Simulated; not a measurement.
# KF (Carobbiite, Fm-3m): vibrational entropy S against temperature, fitted and tested on a withheld row

System: KF (Carobbiite, Fm-3m), 1 K and 1 F in the cell. Cell as run: a = 3.650, b = 3.650, c = 3.650 Å, angles 60.0, 60.0, 60.0°, 2 atoms. From the study “Lattice dynamics of KF (Carobbiite, Fm-3m)”.

Method: DFT LDA, scalar-relativistic, plane waves, PAW; PAW set soft_1. Settings shared by all rows: cutoff 420 eV, 8×8×8 k-mesh, 4×4×4 q-mesh, fixed occupations, PAW set soft 1. Without the field, the optical modes at Γ form one degenerate level at 211 cm⁻¹. With the macroscopic field of the longitudinal modes the top of the zone-centre spectrum lies at 339 cm⁻¹, against 211 cm⁻¹ without it. These are harmonic frequencies at zero temperature: anharmonic shifts, linewidths and thermal expansion are left out.

Harmonic thermodynamic functions per atom, from the density of states. Interpolated from a 4×4×4 q mesh.

The table, with one value held back:

```
temperature (K)  vibrational entropy S (J/mol-atom/K)
              0                                  0.00
             50                                  2.29
            100                                  9.35
            200                                 22.30
            300                                 31.44
            400                                 38.27
            500                                 43.66
            600                                 48.12
            700                                 51.91
            800                                 55.21
            900                                 58.12
           1000                                     ?
```

Q: Fit the rows given and predict the vibrational entropy S at temperature = 1000 K.

**Law.** At high temperature the harmonic entropy is S = 3R [ln(T/θ₀) + 1] + b/T², with kθ₀ the geometric mean of ħω, so S − 3R ln T is a straight line in 1/T² (3R = 24.943 J/(mol K), T in K). Only rows from 300 K up are used. In symbols, S − 3R ln T = c0 + c1 (10⁴/T²), with vibrational entropy S in J/mol-atom/K.

**Fit.** Least squares on 7 rows: the means are 0.0413953 for 10⁴/T² and -111.34 for S − 3R ln T; the sums about the means are Sxx = 0.00744136 and Sxy = 0.0545998. So c1 = Sxy/Sxx = 7.3373 and c0 = -111.34 − c1 × 0.0413953 = -111.644.

```
temperature (K)    10⁴/T²  S − 3R ln T  computed     fit  computed − fit
            300   0.11111    -110.8317     31.44  31.443          -0.003
            400    0.0625    -111.1775     38.27  38.262           0.008
            500      0.04    -111.3535     43.66  43.663          -0.003
            600  0.027778    -111.4412     48.12  48.121          -0.001
            700  0.020408    -111.4962     51.91  51.912          -0.002
            800  0.015625    -111.5269     55.21  55.208           0.002
            900  0.012346    -111.5549     58.12  58.121          -0.001
```

The intercept is 3R (1 − ln θ₀), so θ₀ = exp(1 − c0/3R) = 239 K, or 166 cm⁻¹.

**Prediction.** At temperature = 1000 K, 10⁴/T² = 0.01, the fit gives S − 3R ln T = -111.5706, so the law predicts 60.732 J/mol-atom/K. The computed value is 60.73 J/mol-atom/K, within one unit of its last digit of the prediction. The row lies beyond the fitted rows, so this is an extrapolation.

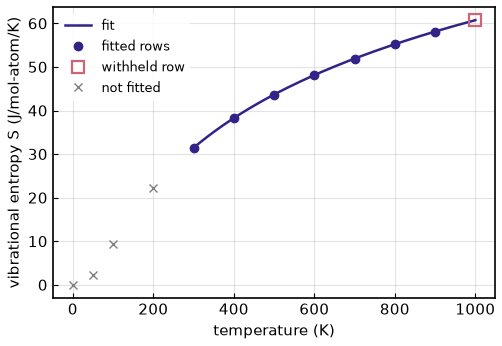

The rows, the fitted law and the withheld row.

The run (DFPT phonons, LDA, KF, 2 atoms, k-mesh 8×8×8, cutoff 420 eV, q-mesh 4×4×4) took 47 s on 4 threads of Intel Xeon Platinum 8488C (Sapphire Rapids), shared host.

[Logs are printed without paths, hosts, clocks, repeated set-up lines and the standing remarks that a program may print on its own settings, such as how far it seeks lower states.]

[Hosts, paths, dates, database ids (printed as entryN), source tags and the programs' standing remarks are cut or masked in the printed files.]
